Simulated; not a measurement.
# SrTiC2: one candidate of a structure search

The task: take a trial cell of SrTiC2 to zero force and stress.

Computed with an electronic-structure code (DFT PBE, scalar-relativistic, plane waves, PAW, unless a step's input says otherwise).

## 1. The system as given

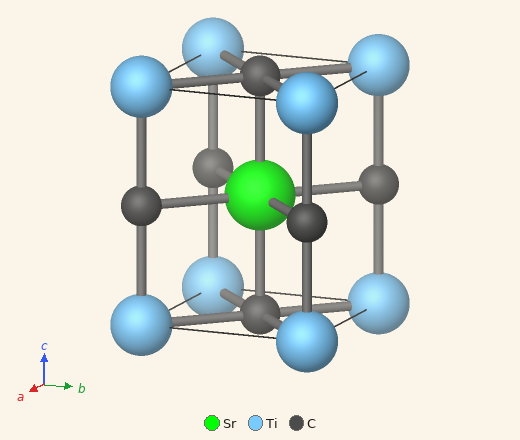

The starting structure, seen slightly off an axis (strontium green, titanium blue, carbon dark grey). Atoms on the faces are drawn again on the opposite ones.

Structure file:

```xyz
4
Lattice="3.6931 0.0000 0.0000 0.0000 3.6931 0.0000 0.0000 0.0000 5.0075" Properties=species:S:1:pos:R:3 pbc="T T T"
Sr    1.8465    1.8465    2.5038
Ti    0.0000    0.0000    0.0000
C     0.0000    0.0000    2.5038
C     1.8465    1.8465    0.0000
```

A structure generator made this guess: species swapped into a database cell of LiGdS2 (P4/mmm, No. 123), with Ti on the Li sites, Sr on the Gd sites and C on the S sites. Its size is a rough estimate.

## 2. A first look at the guess

Input file input.yaml:

```yaml
crystal:
  lattice:
    - [3.69308104, 0.0, 0.0]
    - [0.0, 3.69308104, 0.0]
    - [0.0, 0.0, 5.00754774]
  atoms:
    - { symbol: Sr, position: [0.5, 0.5, 0.5] }
    - { symbol: Ti, position: [0.0, 0.0, 0.0] }
    - { symbol: C, position: [0.0, 0.0, 0.5] }
    - { symbol: C, position: [0.5, 0.5, 0.0] }
basis:
  ecutwfc: 420
kpoints:
  mp_grid: { grid: [6, 6, 4] }
hamiltonian:
  xc: pbe
scf:
  occupations: { method: gaussian, width: 0.1 }
  lower_state_search: "off"
output:
  forces: true
  stress: true
  eigenvalues: true
```

On the command line:

```bash
$ dft run input.yaml --threads 1 --pin off --max-ram 2048MiB --backend cpu --events-out ev --progress --plain --runs-dir out
```

The log of the run, cut to the lines that bear on the results:

```text
Warning: RAYON_NUM_THREADS=1 ignored (pool sized by the plan → 1); use --threads N
[...]
Pseudopotentials: kind: paw
Pseudopotential: Sr, paw, valence charge 10, recommended cutoff 420 eV (normal), Sr.paw
Pseudopotential: Ti, paw, valence charge 12, recommended cutoff 420 eV (normal), Ti.paw
Pseudopotential: C, paw, valence charge 4, recommended cutoff 420 eV (normal), C.paw
Functional definition: PBE
[...]
Crystal: 4 atoms, lattice volume = 68.297 Å³
Basis set: ecut = 420 eV, 1329 PW (Γ), exchange–correlation on 50×50×72 points (8 copies of the dense FFT grid, shifted against one another)
Bands: 19, of which v1, the nominal top of the filled ones, is band 15 counted from 1 (14 counted from 0)
Symmetry: 16 space group operations
Space group: P4/mmm (ITA 123), of the structure as read, at distance tolerance 4.1e-5 Å
k-points: 30 of 144
[...]
SCF iter   1: F=—  HF=-6541.581424 eV  |F-HF|=—  |Δ(HF+E_count)|=         —  Δρ=4.57e-3  dr2=1.54e-2  ethr=1.77e-3  ⟨swp⟩=6.1  Hψ=3277  notcnv=0
[...]
SCF iter   7: F=-6541.580020 eV  HF=-6541.580020 eV  |F-HF|=2.31e-9  |Δ(HF+E_count)|=   8.45e-9  Δρ=2.46e-6  dr2=5.01e-9  ethr=3.33e-10  ⟨swp⟩=4.9  Hψ=2102  notcnv=0
[...]
SCF converged after 7 iterations
Free energy (F): -6541.580020 eV
[...]
E sigma→0 (E₀):  -6541.570234 eV
Entropy (-TS):   -0.019572 eV (-4.893 meV/atom)
Fermi energy:    8.148660 eV
[...]
--- Forces (eV/Å), atoms counted from 1 ---
  atom   1  Sr     0.00000000     0.00000000     0.00000000
  atom   2  Ti    -0.00000000    -0.00000000     0.00000000
  atom   3  C     -0.00000000    -0.00000000     0.00000000
  atom   4  C      0.00000000     0.00000000     0.00000000
[...]
--- Stress (GPa, compression-positive) ---
      -13.039328       0.000000       0.000000
        0.000000     -13.039328       0.000000
        0.000000       0.000000     -11.841508
  P = ⅓ Tr σ = -12.6401 GPa (-126.401 kbar)
--- Band table (eV; the first three rows and the last of 30) ---
  k-point 0: bands = ["-49.2165", "-25.4138", "-25.4138", "-25.3142", "-24.5342", "-6.9187", "-6.5510", "-6.5510", "-1.3720", "-0.2544", "7.1740", "8.1796", "8.5234", "8.5234", "9.3174", "9.3174", "9.4414", "9.5604", "9.5604"]
[...]
```

It took 2.8 s on 1 thread of Intel Xeon Platinum 8259CL at 2.50GHz (Skylake/Cascade Lake), shared host; peak memory 0.41 GiB.

From the probe: pressure -12.6 GPa, largest force 0.00 eV/Å, gap on this mesh none (metal). A cheap, loose relaxation comes first.

## 3. Coarse relaxation

input.yaml: that of step 2 with these lines changed.

```diff
@@ -23 +23,6 @@
   eigenvalues: true
+relax:
+  adjacent_minimum: "off"
+  f_tol: 0.04
+  max_steps: 70
+  cell: { stress_tol: 0.4 }
```

On the command line:

```bash
$ dft run input.yaml --threads 1 --pin off --max-ram 2048MiB --backend cpu --events-out ev --progress --plain --runs-dir out
```

The log of the run:

```text
Warning: RAYON_NUM_THREADS=1 ignored (pool sized by the plan → 1); use --threads N
Engine: dft, x86_64-unknown-linux-gnu
[... 5 set-up lines as earlier in the session ...]
  parameter kappa = 0.804
  parameter beta = 0.06672455060314922
  exchange = pbe_x(kappa = kappa, mu = beta*pi^2/3)
  correlation = pbe_c(beta = beta)
Crystal: 4 atoms, lattice volume = 68.297 Å³
Basis set: ecut = 420 eV, 1329 PW (Γ), exchange–correlation on 50×50×72 points (8 copies of the dense FFT grid, shifted against one another)
Bands: 19, of which v1, the nominal top of the filled ones, is band 15 counted from 1 (14 counted from 0)
[... 2 set-up lines as earlier in the session ...]
k-points: 30 of 144
Non-local potential: Sr, projectors of the file, l = 0: 3, l = 1: 2, l = 2: 2
Non-local potential: Ti, projectors of the file, l = 0: 3, l = 1: 2, l = 2: 3, l = 3: 1
Non-local potential: C, projectors of the file, l = 0: 2, l = 1: 2, l = 2: 1
PAW form: soft (Blöchl's): semilocal exchange-correlation on the pseudo side does not see the compensation charge
PAW one-centre angular grid: Sr, 110 points (default); XC on 64 Gauss nodes
PAW one-centre angular grid: Ti, 590 points (default); XC on 64 Gauss nodes
PAW one-centre angular grid: C, 110 points (default); XC on 64 Gauss nodes
Initial density: superposition of atomic densities (neutral atoms: chi_scale 0, normalization atom), corrected by the library's trained network
Initial wavefunctions: pseudopotential atomic-orbital guess
Functional: x = pbe(κ = 0.804, μ = 0.2195149727645171), c = pbe(β = 0.06672455060314922)
SCF iter   1: F=—  HF=-6541.581424 eV  |F-HF|=—  |Δ(HF+E_count)|=         —  Δρ=4.57e-3  dr2=1.54e-2  ethr=1.77e-3  ⟨swp⟩=6.1  Hψ=3277  notcnv=0
preconditioner: auto → Kerker (q_TF=auto, 2.379 Å⁻¹)  [metal: Δε(μ)=0.059 eV  Ē_g=8.140 eV  σ=0.100 eV  W_gap=0.32  n_scr=14 (ndim 8)  ℏωp=20.1 eV  f_vac=0.000  D(μ)=4.03/eV (n_scr^D=36)]
SCF iter   2: F=—  HF=-6541.580281 eV  |F-HF|=—  |Δ(HF+E_count)|=   1.14e-3  Δρ=2.02e-3  dr2=2.33e-3  ethr=5.12e-5  ⟨swp⟩=1.8  Hψ=866  notcnv=0
SCF iter   3: F=—  HF=-6541.580004 eV  |F-HF|=—  |Δ(HF+E_count)|=   2.77e-4  Δρ=3.99e-4  dr2=1.24e-4  ethr=7.78e-6  ⟨swp⟩=2.0  Hψ=730  notcnv=0
SCF iter   4: F=—  HF=-6541.580000 eV  |F-HF|=—  |Δ(HF+E_count)|=   4.05e-6  Δρ=9.55e-5  dr2=1.24e-5  ethr=4.12e-7  ⟨swp⟩=2.0  Hψ=731  notcnv=0
SCF iter   5: F=—  HF=-6541.580020 eV  |F-HF|=—  |Δ(HF+E_count)|=   1.96e-5  Δρ=3.56e-5  dr2=1.57e-6  ethr=4.15e-8  ⟨swp⟩=2.5  Hψ=854  notcnv=0
SCF iter   6: F=—  HF=-6541.580020 eV  |F-HF|=—  |Δ(HF+E_count)|=   1.01e-7  Δρ=1.26e-5  dr2=2.21e-7  ethr=5.25e-9  ⟨swp⟩=2.7  Hψ=1031  notcnv=0
SCF iter   7: F=-6541.580020 eV  HF=-6541.580020 eV  |F-HF|=2.32e-9  |Δ(HF+E_count)|=   8.38e-9  Δρ=2.46e-6  dr2=5.03e-9  ethr=3.33e-10  ⟨swp⟩=4.9  Hψ=2103  notcnv=0
SCF 1 converged in 7 iterations: F = -6541.580020 eV  dr2 = 5.03e-9
relax step   1: F+E_penalty+E_count = -6541.58001962 eV  Δ(F+E_penalty+E_count) = +0.000e0 eV  max|allowed force component| = 1.045e-29 eV/Å  Δτ_max = 0.0000 Å  P = -12.640 GPa  Ω = 68.297 Å³  (7 SCF iters, dr2 threshold 1.00e-7 eV, accepted)
Crystal: 4 atoms, lattice volume = 59.468 Å³
Basis set: ecut = 420 eV, 1149 PW (Γ), exchange–correlation on 50×50×72 points (8 copies of the dense FFT grid, shifted against one another)
Initial density: handed on by an earlier stage of this run
Initial wavefunctions: those handed on with the density
SCF iter   1: F=—  HF=-6542.158951 eV  |F-HF|=—  |Δ(HF+E_count)|=         —  Δρ=3.09e-2  dr2=1.04e0  ethr=3.10e-3  ⟨swp⟩=7.6  Hψ=3061  notcnv=0
preconditioner: auto → Kerker (q_TF=auto, 2.434 Å⁻¹)  [metal: Δε(μ)=0.022 eV  Ē_g=8.636 eV  σ=0.100 eV  W_gap=0.12  n_scr=14 (ndim 8)  ℏωp=21.5 eV  f_vac=0.000  D(μ)=4.17/eV (n_scr^D=36)]
SCF iter   2: F=—  HF=-6542.059886 eV  |F-HF|=—  |Δ(HF+E_count)|=   9.91e-2  Δρ=1.10e-2  dr2=1.47e-1  ethr=3.10e-3  ⟨swp⟩=2.0  Hψ=918  notcnv=0  defer=3
SCF iter   3: F=—  HF=-6542.046071 eV  |F-HF|=—  |Δ(HF+E_count)|=   1.38e-2  Δρ=2.23e-3  dr2=2.53e-3  ethr=4.90e-4  ⟨swp⟩=2.0  Hψ=753  notcnv=0  defer=3
SCF iter   4: F=—  HF=-6542.046200 eV  |F-HF|=—  |Δ(HF+E_count)|=   1.29e-4  Δρ=1.08e-3  dr2=1.33e-3  ethr=8.43e-6  ⟨swp⟩=2.3  Hψ=942  notcnv=0  defer=3
SCF iter   5: F=—  HF=-6542.046102 eV  |F-HF|=—  |Δ(HF+E_count)|=   9.81e-5  Δρ=2.81e-4  dr2=1.02e-4  ethr=4.43e-6  ⟨swp⟩=1.6  Hψ=590  notcnv=0  defer=3
SCF iter   6: F=—  HF=-6542.046042 eV  |F-HF|=—  |Δ(HF+E_count)|=   5.92e-5  Δρ=3.91e-5  dr2=1.47e-6  ethr=3.41e-7  ⟨swp⟩=1.8  Hψ=604  notcnv=0  defer=3
SCF iter   7: F=-6542.046043 eV  HF=-6542.046043 eV  |F-HF|=7.82e-8  |Δ(HF+E_count)|=   3.05e-7  Δρ=1.27e-5  dr2=1.24e-7  ethr=1.33e-9  ⟨swp⟩=6.5  Hψ=2745  notcnv=0
SCF 2 converged in 7 iterations: F = -6542.046043 eV  dr2 = 1.24e-7
relax step   2: F+E_penalty+E_count = -6542.04604265 eV  Δ(F+E_penalty+E_count) = -4.660e-1 eV  max|allowed force component| = 1.733e-29 eV/Å  Δτ_max = 0.0000 Å  P = -2.408 GPa  Ω = 59.468 Å³  energy of the carried Pulay correction = +8.791e-3 eV  (7 SCF iters, dr2 threshold 4.00e-7 eV, accepted)
Crystal: 4 atoms, lattice volume = 57.336 Å³
Basis set: ecut = 420 eV, 1117 PW (Γ), exchange–correlation on 50×50×72 points (8 copies of the dense FFT grid, shifted against one another)
iter 1 solved again at ethr=2.69e-4 eV; its pass at ethr=3.10e-3 eV (dr2=8.06e-2 eV) is discarded
SCF iter   1: F=—  HF=-6542.088747 eV  |F-HF|=—  |Δ(HF+E_count)|=         —  Δρ=9.30e-3  dr2=8.09e-2  ethr=2.69e-4  ⟨swp⟩=1.0  Hψ=4048  notcnv=0
preconditioner: auto → Kerker (q_TF=auto, 2.449 Å⁻¹)  [metal: Δε(μ)=0.034 eV  Ē_g=8.606 eV  σ=0.100 eV  W_gap=0.19  n_scr=14 (ndim 8)  ℏωp=21.9 eV  f_vac=0.000  D(μ)=4.74/eV (n_scr^D=48)]
SCF iter   2: F=—  HF=-6542.081245 eV  |F-HF|=—  |Δ(HF+E_count)|=   7.50e-3  Δρ=3.66e-3  dr2=1.27e-2  ethr=2.69e-4  ⟨swp⟩=1.3  Hψ=578  notcnv=0
SCF iter   3: F=—  HF=-6542.079613 eV  |F-HF|=—  |Δ(HF+E_count)|=   1.63e-3  Δρ=5.80e-4  dr2=2.27e-4  ethr=4.22e-5  ⟨swp⟩=1.9  Hψ=625  notcnv=0
SCF iter   4: F=—  HF=-6542.079520 eV  |F-HF|=—  |Δ(HF+E_count)|=   9.30e-5  Δρ=1.18e-4  dr2=1.47e-5  ethr=7.56e-7  ⟨swp⟩=2.1  Hψ=759  notcnv=0
SCF iter   5: F=—  HF=-6542.079518 eV  |F-HF|=—  |Δ(HF+E_count)|=   1.45e-6  Δρ=3.49e-5  dr2=7.05e-7  ethr=4.90e-8  ⟨swp⟩=2.2  Hψ=751  notcnv=0
SCF iter   6: F=-6542.079518 eV  HF=-6542.079518 eV  |F-HF|=4.10e-8  |Δ(HF+E_count)|=   2.70e-8  Δρ=7.76e-6  dr2=6.47e-8  ethr=1.33e-9  ⟨swp⟩=6.7  Hψ=2687  notcnv=0
SCF 3 converged in 6 iterations: F = -6542.079518 eV  dr2 = 6.47e-8
relax step   3: F+E_penalty+E_count = -6542.07951803 eV  Δ(F+E_penalty+E_count) = -3.348e-2 eV  max|allowed force component| = 9.664e-30 eV/Å  Δτ_max = 0.0000 Å  P = +1.067 GPa  Ω = 57.336 Å³  energy of the carried Pulay correction = +1.114e-2 eV  (6 SCF iters, dr2 threshold 4.00e-7 eV, accepted)
[... 13 lines left out ...]
relax step   4: F+E_penalty+E_count = -6542.10237317 eV  Δ(F+E_penalty+E_count) = -2.286e-2 eV  max|allowed force component| = 6.064e-30 eV/Å  Δτ_max = 0.0000 Å  P = +1.635 GPa  Ω = 56.843 Å³  energy of the carried Pulay correction = +1.174e-2 eV  (6 SCF iters, dr2 threshold 4.00e-7 eV, accepted)
[... 11 lines left out ...]
relax step   5: F+E_penalty+E_count = -6542.10790779 eV  Δ(F+E_penalty+E_count) = -5.535e-3 eV  max|allowed force component| = 1.405e-30 eV/Å  Δτ_max = 0.0000 Å  P = +1.946 GPa  Ω = 56.598 Å³  energy of the carried Pulay correction = +1.218e-2 eV  (6 SCF iters, dr2 threshold 4.00e-7 eV, accepted)
[... 11 lines left out ...]
relax step   6: F+E_penalty+E_count = -6542.12566233 eV  Δ(F+E_penalty+E_count) = -1.775e-2 eV  max|allowed force component| = 1.262e-29 eV/Å  Δτ_max = 0.0000 Å  P = -0.181 GPa  Ω = 57.610 Å³  energy of the carried Pulay correction = +1.097e-2 eV  (6 SCF iters, dr2 threshold 4.00e-7 eV, accepted)
[... 12 lines left out ...]
relax step   7: F+E_penalty+E_count = -6542.12727303 eV  Δ(F+E_penalty+E_count) = -1.611e-3 eV  max|allowed force component| = 1.903e-29 eV/Å  Δτ_max = 0.0000 Å  P = +0.006 GPa  Ω = 57.490 Å³  energy of the carried Pulay correction = +1.113e-2 eV  (6 SCF iters, dr2 threshold 4.00e-7 eV, accepted)
Basis set: ecut = 420 eV, 1121 PW (Γ), exchange–correlation on 48×48×72 points (8 copies of the dense FFT grid, shifted against one another)
Initial wavefunctions: pseudopotential atomic-orbital guess (no wavefunctions were taken with the density)
iter 1 solved again at ethr=3.92e-7 eV; its pass at ethr=3.10e-3 eV (dr2=1.18e-4 eV) is discarded
SCF iter   1: F=—  HF=-6542.123102 eV  |F-HF|=—  |Δ(HF+E_count)|=         —  Δρ=3.12e-4  dr2=9.82e-6  ethr=3.92e-7  ⟨swp⟩=3.1  Hψ=4790  notcnv=0
preconditioner: auto → Kerker (q_TF=auto, 2.448 Å⁻¹)  [metal: Δε(μ)=0.028 eV  Ē_g=8.648 eV  σ=0.100 eV  W_gap=0.16  n_scr=14 (ndim 8)  ℏωp=21.9 eV  f_vac=0.000  D(μ)=3.88/eV (n_scr^D=36)]
SCF iter   2: F=—  HF=-6542.123038 eV  |F-HF|=—  |Δ(HF+E_count)|=   6.39e-5  Δρ=1.64e-4  dr2=1.99e-6  ethr=3.27e-8  ⟨swp⟩=2.0  Hψ=777  notcnv=0
SCF iter   3: F=—  HF=-6542.123045 eV  |F-HF|=—  |Δ(HF+E_count)|=   7.41e-6  Δρ=1.75e-5  dr2=4.53e-8  ethr=6.62e-9  ⟨swp⟩=2.0  Hψ=776  notcnv=0
iter 4 did not close the SCF: its close was put off for the readings that it lacked (scf_convergence_deferred on its scf_iter line)
SCF iter   4: F=-6542.123045 eV  HF=-6542.123045 eV  |F-HF|=1.65e-10  |Δ(HF+E_count)|=   8.38e-8  Δρ=9.87e-7  dr2=5.00e-10  ethr=1.51e-10  ⟨swp⟩=2.0  Hψ=800  notcnv=0
iter 5 did not close the SCF: its close was put off for the readings that it lacked (scf_convergence_deferred on its scf_iter line)
SCF iter   5: F=-6542.123045 eV  HF=-6542.123045 eV  |F-HF|=5.91e-11  |Δ(HF+E_count)|=  4.09e-11  Δρ=2.75e-7  dr2=1.02e-10  ethr=1.67e-12  ⟨swp⟩=2.2  Hψ=985  notcnv=0
SCF iter   6: F=-6542.123045 eV  HF=-6542.123045 eV  |F-HF|=5.46e-12  |Δ(HF+E_count)|=  9.09e-12  Δρ=8.41e-8  dr2=4.25e-12  ethr=1.00e-12  ⟨swp⟩=2.0  Hψ=1564  notcnv=0
SCF 8 converged in 6 iterations: F = -6542.123045 eV  dr2 = 4.25e-12
relax step   8: F+E_penalty+E_count = -6542.12304524 eV  Δ(F+E_penalty+E_count) = +4.228e-3 eV  max|allowed force component| = 2.406e-29 eV/Å  Δτ_max = 0.0000 Å  P = -0.117 GPa  Ω = 57.490 Å³  stress off target by 1.24e-1 GPa  SCF on the basis re-selected at this cell (its energy is not comparable with the rows above)  (6 SCF iters)
basis re-selected at this cell: Δ(F+E_penalty+E_count) = +4.228e-3 eV, ΔP = -0.123 GPa vs the last step (what re-selecting the basis moved, of the pressure what is left beyond the Pulay correction that the steps carried, after the strain that the cell walked since its last selection, with what the two solves' SCF thresholds leave and, on support functions, any second-order correction that the steps lacked; it is no measure of the basis error at this ecutwfc). The dense FFT grid was sized anew with the basis: this SCF ran on 24×24×36 points, the steps before it on 25×25×36, so part of this shift can come from that change (see relax.cell in the input reference). This SCF's stress stands 1.24e-1 GPa from its target on what of the cell is left free (relax.cell.stress_tol is 4.00e-1 GPa) and its largest allowed force component is 2.41e-29 eV/Å (relax.f_tol is 4.00e-2 eV/Å): within both
SCF converged after 6 iterations
Free energy (F): -6542.123045 eV
Harris-Foulkes:  -6542.123045 eV  (|F-HF|=5.46e-12)
Internal energy: -6542.103670 eV  (E = F + TS)
E sigma→0 (E₀):  -6542.113358 eV
Entropy (-TS):   -0.019375 eV (-4.844 meV/atom)
Fermi energy:    10.368865 eV
--- Per-component energies (eV) ---
  E_band       = -204.928260
  E_kinetic    = 687.021403
  E_local      = -1548.271694  (includes V_loc(G=0)·N_el)
  E_nonlocal   = 263.507039
  E_hartree    = 507.279750
  E_xc         = -366.293318
  E_vxc        = -402.381731  (∫ρ·V_xc dr)
  E_paw        = -3937.020051  (= ΣΔE_a)
  E_vpaw       = -219.362935  (= ΣTr[D̂ρ^β])
  E_aug_tail   = 0.000131  (compensation charges beyond the density's cutoff)
  E_ewald      = -2148.326930
  E_smearing   = -0.019375  (= −TS)
  E_closure    = -0.000000  (closes the sum)
  Σ components = -6542.123045   (vs F -6542.123045, Δ=0.00e0)
--- Forces (eV/Å), atoms counted from 1 ---
  atom   1  Sr    -0.00000000    -0.00000000    -0.00000000
  atom   2  Ti     0.00000000     0.00000000     0.00000000
  atom   3  C      0.00000000     0.00000000     0.00000000
  atom   4  C     -0.00000000    -0.00000000    -0.00000000
  max |Σ_I F_I| component: 3.00e-29 eV/Å
--- Stress (GPa, compression-positive) ---
       -0.124006      -0.000000      -0.000000
       -0.000000      -0.124006      -0.000000
       -0.000000      -0.000000      -0.101980
  P = ⅓ Tr σ = -0.1167 GPa (-1.167 kbar)
--- Band table (eV; the first three rows and the last of 30) ---
  k-point 0: bands = ["-46.5823", "-22.8673", "-22.6933", "-22.6933", "-22.2770", "-4.6425", "-4.2445", "-4.2445", "0.3395", "1.4229", "8.9938", "10.2870", "11.2012", "11.2012", "11.8442", "11.8639", "11.8639", "11.9669", "11.9669"]
  k-point 1: bands = ["-46.5823", "-22.8756", "-22.6933", "-22.6933", "-22.2674", "-4.7665", "-4.2442", "-4.2442", "0.7319", "1.5134", "8.5596", "10.0647", "10.3716", "11.1223", "11.1223", "11.3333", "11.3333", "12.2344", "12.6165"]
  k-point 2: bands = ["-46.5823", "-22.8836", "-22.6932", "-22.6932", "-22.2582", "-4.8802", "-4.2438", "-4.2438", "1.1562", "1.6035", "8.3345", "8.8530", "10.4659", "11.0484", "11.0484", "11.1187", "11.1187", "12.2405", "12.9523"]
  k-point 29: bands = ["-46.5697", "-22.8523", "-22.7671", "-22.7671", "-22.0371", "-5.2667", "-5.2667", "-4.4698", "1.2847", "2.5418", "8.4788", "8.4788", "8.5964", "9.9505", "10.3921", "10.3921", "12.7057", "12.7057", "13.0939"]
--- Relaxed structure (7 steps of the walk, 7 accepted, 1 SCFs on fresh bases) ---
  F+E_penalty+E_count = -6542.12304524 eV   max|allowed force component| = 2.406e-29 eV/Å   (the final SCF, on the basis selected at the relaxed cell)
  cell:  # Å, volume = 57.4904 Å³
    - [3.3681180427487543, 3.480100034279401e-34, 0.0]
    - [3.480100034279401e-34, 3.3681180427487543, 0.0]
    - [0.0, 0.0, 5.067814025927566]
  atoms:
    - { symbol: Sr, position: [0.49999999999999994, 0.49999999999999994, 0.5] }
    - { symbol: Ti, position: [1.6971563338844135e-35, -7.511794726120059e-37, 0.0] }
    - { symbol: C, position: [-3.105299548645224e-35, 2.457248105324019e-36, 0.5] }
    - { symbol: C, position: [0.49999999999999994, 0.49999999999999994, 0.0] }
```

It took 22 s on 1 thread of Intel Xeon Platinum 8259CL at 2.50GHz (Skylake/Cascade Lake), shared host; peak memory 0.42 GiB.

Relaxation path:

```csv
step,energy from step 1 (eV/cell),largest force component (eV/Å),pressure (GPa),volume (Å³)
1,0.0000,0.0000,-12.64,68.30
2,-0.4660,0.0000,-2.41,59.47
3,-0.4995,0.0000,1.07,57.34
4,-0.5224,0.0000,1.63,56.84
5,-0.5279,0.0000,1.95,56.60
6,-0.5456,0.0000,-0.18,57.61
7,-0.5473,0.0000,0.01,57.49
8,-0.5430,0.0000,-0.12,57.49
```

Step 1 is the start. Step 8 repeats the geometry before it on a plane-wave basis chosen anew for that cell, so its energy need not be comparable with the rows above.

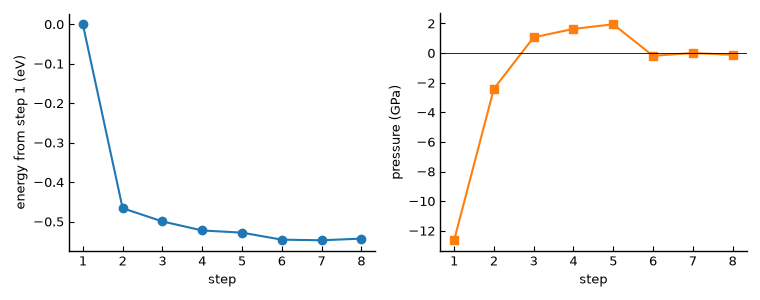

Energy and pressure along the relaxation.

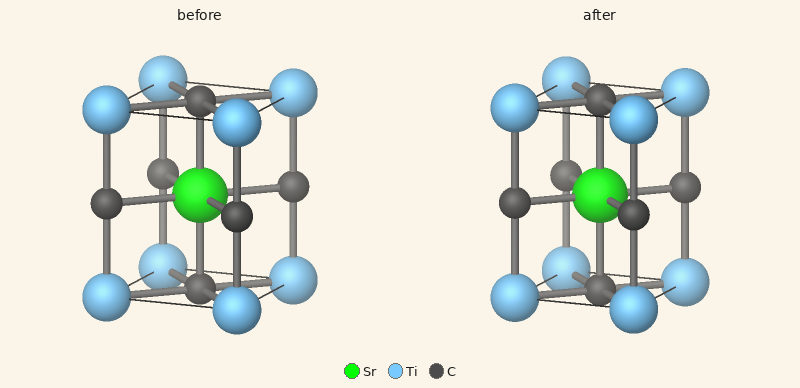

Before and after, at one scale.

|  | before | after | change |
| --- | --- | --- | --- |
| a (Å) | 3.693 | 3.368 | -8.8 % |
| b (Å) | 3.693 | 3.368 | -8.8 % |
| c (Å) | 5.008 | 5.068 | +1.2 % |
| volume (Å³/atom) | 17.07 | 14.37 | -15.8 % |
| shortest distance (Å) | 2.504 | 2.382 | -4.9 % |
| space group (0.01 Å) | P4/mmm | P4/mmm | same |

Forces and stress were held to the start's 16 operations: a distortion of lower symmetry was not tested.

(Continued in part 2 of 2.)
